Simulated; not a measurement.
**Debugging a many-body input for GeS (Pnma)**

What is wrong with this input for GeS (Pnma)?

Method: G0W0 on PBE, plane waves, PAW.

**1. The structure**

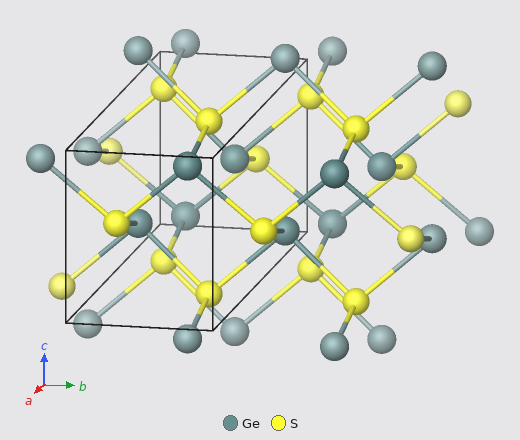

Start, viewed slightly off an axis; germanium teal, sulfur yellow. 1×2×1 cells are drawn. Some periodic images of atoms are drawn too.

The cell and positions come from the Crystallography Open Database and are kept as given unless a step says otherwise. The default PAW set here is soft_2. Its files were made with PBE.

**2. First try**

Contents of input.yaml:

```yaml
crystal:
  lattice:
    - [10.481, 0.0, 0.0]
    - [0.0, 3.646, 0.0]
    - [0.0, 0.0, 4.299]
  atoms:
    - { symbol: Ge, position: [0.1221, 0.25, 0.1277] }
    - { symbol: Ge, position: [0.3779, 0.75, 0.6277] }
    - { symbol: Ge, position: [0.6221, 0.25, 0.3723] }
    - { symbol: Ge, position: [0.8779, 0.75, 0.8723] }
    - { symbol: S, position: [0.8495, 0.25, 0.5023] }
    - { symbol: S, position: [0.6505, 0.75, 0.0023] }
    - { symbol: S, position: [0.3495, 0.25, 0.9977] }
    - { symbol: S, position: [0.1505, 0.75, 0.4977] }
kpoints:
  mp_grid: { grid: [2, 4, 4] }
hamiltonian:
  xc: pbe
scf:
  occupations: { method: fixed }
gw:
  n_empty_bands: 173
  ecut_chi: 2
  qp_bands: [v2, c2]
  qp_kpoints: band_edges
  screening: { model: contour_deformation }
```

Run with:

```sh
> dft run input.yaml --threads 3 --pin off --max-ram 92160MiB --backend cuda --events-out ev --progress --plain --runs-dir out --devices 1 --max-vram 13GiB
```

Numbers of over 12 decimals in the logs are rounded to 6 here.

Log:

```text
GPUs: using 1 of 1 available (devices: 1).
Engine: dft, x86_64-unknown-linux-gnu
Pseudopotentials: kind: paw
Pseudopotential: Ge, paw, valence charge 14, recommended cutoff 420 eV (normal), Ge.paw
Pseudopotential: S, paw, valence charge 6, recommended cutoff 420 eV (normal), S.paw
Functional definition: PBE
  parameter kappa = 0.804
  parameter beta = 0.066725
  exchange = pbe_x(kappa = kappa, mu = beta*pi^2/3)
  correlation = pbe_c(beta = beta)
device memory: the entry about to start is reckoned to put 2.4 GiB on a device that reports 38.5 GiB free (of which the cap on the GPU budget leaves the run 13.0 GiB)
GPU FFT provider: cuFFT
GPU libraries: cuBLAS 13.8.2, cuFFT 12.4.0, cuSOLVER 12.3.4
Crystal: 8 atoms, lattice volume = 164.281 Å³
Basis set: ecut = 420 eV, 3225 PW (Γ)
Bands: 48, of which v1, the nominal top of the filled ones, is band 40 counted from 1 (39 counted from 0)
Symmetry: 8 space group operations
Space group: Pnma (ITA 62), of the structure as read, at distance tolerance 5.5e-5 Å
k-points: 18 of 32
Non-local potential: Ge, projectors of the file, l = 0: 2, l = 1: 2, l = 2: 3, l = 3: 1
Non-local potential: S, projectors of the file, l = 0: 2, l = 1: 2, l = 2: 2
PAW form: soft (Blöchl's): semilocal exchange-correlation on the pseudo side does not see the compensation charge
PAW one-centre angular grid: Ge, 590 points (default); XC on 64 Gauss nodes
PAW one-centre angular grid: S, 110 points (default); XC on 64 Gauss nodes
Initial density: superposition of atomic densities (neutral atoms: chi_scale 0, normalization atom), corrected by the library's trained network
Initial wavefunctions: pseudopotential atomic-orbital guess
GPU buffer pool allocated for 54000 grid points (all kernels)
GPU transforms: local potential and band sums: pruned to the plane-wave sphere, on 72×25×30
Functional: x = pbe(κ = 0.804, μ = 0.219515), c = pbe(β = 0.066725)
SCF iter   1: F=—  HF=-20790.263277 eV  |F-HF|=—  |Δ(HF+E_count)|=         —  Δρ=1.66e-3  dr2=7.45e-3  ethr=1.77e-3  ⟨swp⟩=4.9  Hψ=2842  notcnv=0  defer=91
preconditioner: auto → Resta (q_TF=auto, 2.420 Å⁻¹)  ε∞=3.0  [insulator: Δε(μ)=1.106 eV  Ē_g=18.227 eV  n_scr=44 (ndim 8)  ℏωp=25.9 eV  f_vac=0.000  ε∞_Penn≈3.0]
SCF iter   2: F=—  HF=-20790.260384 eV  |F-HF|=—  |Δ(HF+E_count)|=   2.89e-3  Δρ=7.18e-4  dr2=7.38e-4  ethr=9.31e-6  ⟨swp⟩=2.3  Hψ=1306  notcnv=0  defer=103
SCF iter   3: F=—  HF=-20790.260783 eV  |F-HF|=—  |Δ(HF+E_count)|=   3.99e-4  Δρ=2.79e-4  dr2=8.75e-5  ethr=9.22e-7  ⟨swp⟩=2.0  Hψ=1138  notcnv=0  defer=102
SCF iter   4: F=—  HF=-20790.260886 eV  |F-HF|=—  |Δ(HF+E_count)|=   1.03e-4  Δρ=7.21e-5  dr2=6.84e-6  ethr=1.09e-7  ⟨swp⟩=2.0  Hψ=1528  notcnv=0  defer=63
SCF iter   5: F=—  HF=-20790.260887 eV  |F-HF|=—  |Δ(HF+E_count)|=   1.17e-6  Δρ=2.15e-5  dr2=6.51e-7  ethr=8.55e-9  ⟨swp⟩=2.0  Hψ=1528  notcnv=0  defer=65
SCF iter   6: F=-20790.260888 eV  HF=-20790.260888 eV  |F-HF|=8.83e-8  |Δ(HF+E_count)|=   5.79e-7  Δρ=7.03e-6  dr2=5.69e-8  ethr=1.25e-10  ⟨swp⟩=8.8  Hψ=2925  notcnv=0
SCF 1 converged in 6 iterations: F = -20790.260888 eV  dr2 = 5.69e-8
[...]
device memory: the entry about to start is reckoned to put 2.9 GiB (of the 3.0 GiB reckoned in all, the device holds 0.1 GiB already) on a device that reports 38.3 GiB free (of which the cap on the GPU budget leaves the run 12.9 GiB)
NSCF: frozen V_eff on 18 k-points
[...]
device memory: the entry about to start is reckoned to put 4.3 GiB on a device that reports 38.4 GiB free (of which the cap on the GPU budget leaves the run 13.0 GiB)
NSCF: frozen V_eff on 18 k-points
G₀W₀ screening: q 1/18
[... further progress lines ...]
SCF converged after 6 iterations
Free energy (F): -20790.260888 eV
Harris-Foulkes:  -20790.260888 eV  (|F-HF|=8.83e-8)
Internal energy: -20790.260888 eV  (E = F + TS)
E sigma→0 (E₀):  -20790.260888 eV
Fermi energy:    7.566036 eV
--- Per-component energies (eV) ---
  E_band       = -599.351483
  E_kinetic    = 865.504823
  E_local      = -10258.136378  (includes V_loc(G=0)·N_el)
  E_nonlocal   = 1772.341975
  E_hartree    = 4431.875604
  E_xc         = -689.954077
  E_vxc        = -606.282673  (∫ρ·V_xc dr)
  E_paw        = -10461.817642  (= ΣΔE_a)
  E_vpaw       = -1236.530469  (= ΣTr[D̂ρ^β])
  E_aug_tail   = 0.001344  (compensation charges beyond the density's cutoff)
  E_ewald      = -6450.076537
  E_smearing   = -0.000000  (= −TS)
  E_closure    = 0.000000  (closes the sum)
  Σ components = -20790.260888   (vs F -20790.260888, Δ=0.00e0)
--- Band table (eV; the first three rows and the last of 18) ---
  k-point 0: bands = [... 36 lower, 5.9035, 6.7165, 6.7253, 7.5660, 8.6927, 10.1448, 10.3521, 10.6213, ... 4 higher]
  k-point 1: bands = [... 36 lower, 5.9501, 6.5244, 7.3105, 7.4823, 9.0925, 9.4677, 10.0258, 10.3660, ... 4 higher]
  k-point 2: bands = [... 36 lower, 6.6146, 6.6146, 7.3829, 7.3829, 9.3024, 9.3024, 10.1717, 10.1717, ... 4 higher]
  k-point 17: bands = [... 36 lower, 6.1299, 6.1299, 6.1299, 6.1299, 10.4090, 10.4090, 10.4090, 10.4090, ... 4 higher]
--- G₀W₀: contour deformation, 6 samples at zero and on the imaginary axis and 1 off it, 32 q-points, 173 empty bands' worth ---
  eigenvalues of the whole cell's RPA ε∞ on this k-mesh (on a slab, of 1 + 4πα/V) = 12.6797, 13.2098, 17.9980; static W/v taken at q = 0 is 0.070768
  bands read: the sum over 213 bands ends inside a degenerate multiplet in 14 slots, whose members it reads at an even weight; the widest, k=15: bands 213 to 216 (counted from 1) at 1/4 each
  gw.qp_kpoints: band_edges: 13 of 18 stored k-points solved, in 2 passes; an edge of the gap read off the rows below is read off those points alone
    valence top: of the k-points left out ik 7 came nearest to being solved in a further pass, in band 39 (counted from 1, as in the quasiparticle table): it holds the edge there only if its correction is more favourable than any solved in that band by at least 0.707 eV; those differ by 0.600 eV
    conduction bottom: of the k-points left out ik 7 came nearest to being solved in a further pass, in band 42 (counted from 1, as in the quasiparticle table): it holds the edge there only if its correction is more favourable than any solved in that band by at least 0.547 eV; those differ by 0.320 eV
    ik  band        ε_KS         Σx   Σc(E_QP)       V_xc       Z   E_QP_lin       E_QP  E_QP is
     0    39      6.7253   -16.7438     2.1446   -14.5697  0.8541     6.6958     6.6959  root
     0    40      7.5660   -17.0006     1.8831   -15.4705  0.8607     7.9177     7.9190  root
     0    41      8.6927    -8.5104    -2.2020   -12.1730  0.8652    10.1816    10.1534  root
     0    42     10.1448    -7.7734    -2.6041   -11.9632  0.8580    11.7726    11.7304  root
     1    39      7.3105   -16.8323     1.8373   -15.3388  0.8606     7.6530     7.6543  root
     1    40      7.4823   -17.0280     1.7511   -15.5942  0.8625     7.7986     7.7996  root
     1    41      9.0925    -8.4534    -2.3038   -12.3172  0.8637    10.6860    10.6524  root
     1    42      9.4677    -9.1418    -2.2992   -13.1848  0.8644    11.2543    11.2115  root
     2    39      7.3829   -16.3642     1.5677   -15.3674  0.8629     7.9508     7.9538  root
     2    40      7.3829   -16.3642     1.5677   -15.3674  0.8629     7.9508     7.9538  root
     2    41      9.3024    -9.5743    -2.1905   -13.3753  0.8639    10.9480    10.9128  root
     2    42      9.3024    -9.5743    -2.1905   -13.3753  0.8639    10.9480    10.9128  root
     3    39      6.9774   -16.2723     1.9752   -14.5368  0.8570     7.2165     7.2172  root
     3    40      7.2252   -16.7428     1.7847   -15.2478  0.8623     7.5140     7.5149  root
[...]
13    42      9.9420    -9.1250    -2.4561   -13.2951  0.8603    11.7022    11.6560  root
    15    39      6.0847   -15.8776     2.0277   -13.9329  0.8542     6.1676     6.1677  root
    15    40      6.0847   -15.8776     2.0277   -13.9329  0.8542     6.1676     6.1677  root
    15    41      9.4021    -9.1269    -2.3613   -13.0221  0.8622    10.9705    10.9359  root
    15    42      9.4021    -9.1269    -2.3613   -13.0221  0.8622    10.9705    10.9359  root
```

Wall time 35 s (1 × NVIDIA H100 80GB HBM3 (shared by 6 runs) with 3 threads of AMD EPYC 7R13 (Zen 3), shared host); peak memory 1.3 GiB.

The column dr2 measures how far the density is from self-consistency, as an energy; F and HF (Harris–Foulkes) agree once it is small.

**Diagnosis.**

The run ended normally, though the input holds a fault or crude settings.

The fault: screening cutoff of a few eV. Such a cutoff keeps only a few plane waves in the dielectric matrix, so local fields and the Coulomb hole are lost.

It printed a gap of 2.20 eV, which is an artefact of the settings.

**3. A better input**

Now the one-shot GW correction: screening in the RPA, then the self-energy of the levels asked for.

input.yaml: that of step 2 with these lines changed.

```diff
@@ -21,4 +21,4 @@
 gw:
-  n_empty_bands: 173
-  ecut_chi: 2
+  n_empty_bands: 685
+  ecut_chi: 150
   qp_bands: [v2, c2]
```

Log:

```text
GPUs: using 1 of 1 available (devices: 1).
[...]
GPU FFT provider: cuFFT
GPU libraries: cuBLAS 13.8.2, cuFFT 12.4.0, cuSOLVER 12.3.4
Crystal: 8 atoms, lattice volume = 164.281 Å³
Basis set: ecut = 420 eV, 3225 PW (Γ)
Bands: 48, of which v1, the nominal top of the filled ones, is band 40 counted from 1 (39 counted from 0)
[... 1 set-up line as in the run before ...]
[...]
k-points: 18 of 32
[...]
GPU buffer pool allocated for 54000 grid points (all kernels)
[...]
SCF iter   1: F=—  HF=-20790.263277 eV  |F-HF|=—  |Δ(HF+E_count)|=         —  Δρ=1.66e-3  dr2=7.45e-3  ethr=1.77e-3  ⟨swp⟩=4.9  Hψ=2842  notcnv=0  defer=91
[...]
SCF iter   6: F=-20790.260888 eV  HF=-20790.260888 eV  |F-HF|=8.83e-8  |Δ(HF+E_count)|=   5.79e-7  Δρ=7.03e-6  dr2=5.69e-8  ethr=1.25e-10  ⟨swp⟩=8.8  Hψ=2925  notcnv=0
SCF 1 converged in 6 iterations: F = -20790.260888 eV  dr2 = 5.69e-8
[...]
0    39      6.7253   -16.7438     1.6598   -14.5697  0.7382     6.2054     6.2110  root
     0    40      7.5660   -17.0006     1.0910   -15.4705  0.7476     7.1242     7.1269  root
     0    41      8.6927    -8.5104    -3.6631   -12.1730  0.7742     8.6923     8.6923  root
     0    42     10.1448    -7.7734    -4.1740   -11.9632  0.7652    10.1606    10.1606  root
     1    39      7.3105   -16.8323     1.0591   -15.3388  0.7480     6.8733     6.8761  root
     1    40      7.4823   -17.0280     0.9973   -15.5942  0.7486     7.0431     7.0458  root
     1    41      9.0925    -8.4534    -3.8281   -12.3172  0.7715     9.1281     9.1281  root
     1    42      9.4677    -9.1418    -3.9910   -13.1848  0.7717     9.5198     9.5198  root
[...]
15    39      6.0847   -15.8776     1.4065   -13.9329  0.7419     5.5404     5.5465  root
    15    40      6.0847   -15.8776     1.4065   -13.9329  0.7419     5.5404     5.5465  root
    15    41      9.4021    -9.1269    -3.8625   -13.0221  0.7681     9.4347     9.4347  root
    15    42      9.4021    -9.1269    -3.8625   -13.0221  0.7681     9.4347     9.4347  root
[key lines of the parts left out:]
SCF converged after 6 iterations
Free energy (F): -20790.260888 eV
Fermi energy:    7.566036 eV
```

It took 36 s on 1 × NVIDIA H100 80GB HBM3 (shared by 6 runs) with 3 threads; peak memory 3.1 GiB; 58 s of CPU time.

Numbers from this step:

| Quantity | Value |
| --- | --- |
| bands summed | 725 |
| RPA ε∞ on this mesh (eigenvalues) | 11.05, 11.58, 16.02 |
| plane waves in the screening matrix | 695 |
| q-points in the mesh | 32 |
| G0W0 gap on the mesh | 1.565 eV |
| k of the valence top | 0, 0, 0 |
| k of the conduction bottom | 0, 0, 0 |
| starting gap on the mesh | 1.127 eV |
| Z at the valence top | 0.7476 |
| Z at the conduction bottom | 0.7742 |
| least direct G0W0 gap on the computed points | 1.565 eV |

The gap on the mesh goes from 1.13 eV to 1.57 eV, a correction of +0.44 eV. Between the two edge states, bare exchange in place of the xc potential would open the gap by 5.19 eV, and correlation takes back 4.75 eV.

**4. What came out**

| Quantity | Value |
| --- | --- |
| first try | converged after 35 s |
| better run | G0W0 gap on the mesh 1.57 eV (2×4×4 mesh, 685 empty bands, screening to 150 eV) |

The second run differs in: empty bands and screening cutoff (eV). Bands and cutoff are finite, so the gap is not at the basis limit. The miss can reach some tenths of an eV and take either sign; the mesh is an error of its own. The 2×4×4 mesh is coarse for this cell (its supercell is 15 Å along the shortest edge). The RPA ε∞ on it, from the PBE start, is 11.05, 11.58 and 16.02; such meshes misread the long-range screening, most where the gap is narrow. The many-body steps are scalar-relativistic: spin-orbit coupling is not in them.

[Paths, hosts, dates, memory and timing lines, banners, echoed tables and standing remarks are left out of the program output.]

[Logs are printed without paths, hosts, clocks, repeated set-up lines and the standing remarks that a program may print on its own settings, such as how far it seeks lower states.]

[Runs of the session that timed out or met a known fault of the program may be left out.]

[Cells called generated may have been cut or substituted from an entry of the Crystallography Open Database or the Materials Project.]

[Hosts, paths, dates, database ids (printed as entryN), source tags and the programs' standing remarks are cut or masked in the printed files.]
